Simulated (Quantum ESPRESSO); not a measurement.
# CSO: near-edge structure at the C K edge

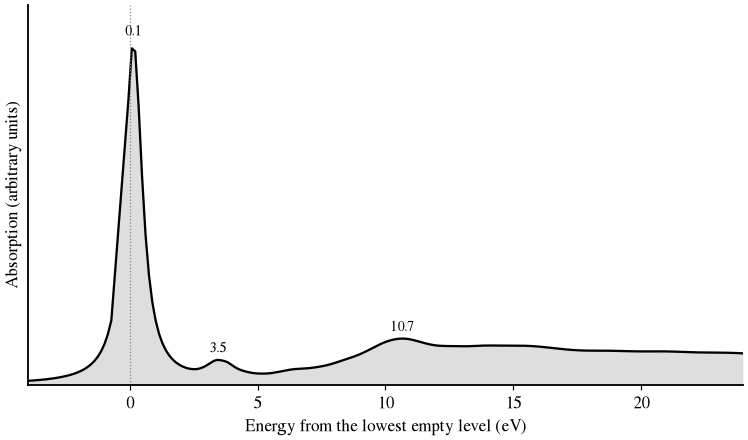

CSO in the monoclinic space group Cm; a = 5.201 Å, b = 7.256 Å, c = 4.245 Å and β = 102.7°. The nearest neighbour of the absorbing C atom is O at 1.18 Å. The C K edge was computed with LDA in Quantum ESPRESSO's XSpectra, from dipole transitions into the empty bands. One of the 9 atoms of the repeated cell carries a full core hole. The lines are broadened by a Lorentzian of 0.4 eV half width that widens to 1.75 eV at 25 eV.

The strongest maximum lies 0.1 eV above the lowest empty level; further maxima stand at 3.5 eV and 10.7 eV. It climbs through half its greatest height at −0.4 eV. The holes repeat every 5.9 Å, close enough that they may still act on each other. Whether CSO takes this structure at room conditions isn't tested here.

Wall times of the underlying runs (LDA, CSO, cutoff 47 Ry), all on 4 MPI ranks of Intel Xeon Platinum 8375C at 2.90GHz (Ice Lake), shared host:

| program | run | atoms | k-mesh | core hole | wall time |
| --- | --- | --- | --- | --- | --- |
| Quantum ESPRESSO's pw.x | SCF | 3 | 7×7×7 | – | 18 s |
| Quantum ESPRESSO's pw.x | SCF | 9 | 3×3×3 | FCH | 28 s |
| Quantum ESPRESSO's xspectra.x | absorption spectrum | 9 | 4×4×4 | FCH | 3.2 min |

Each time is that of one step. Some steps read the files of earlier runs, which need not all be listed here.

[This study's Quantum ESPRESSO runs used version 7.5.]
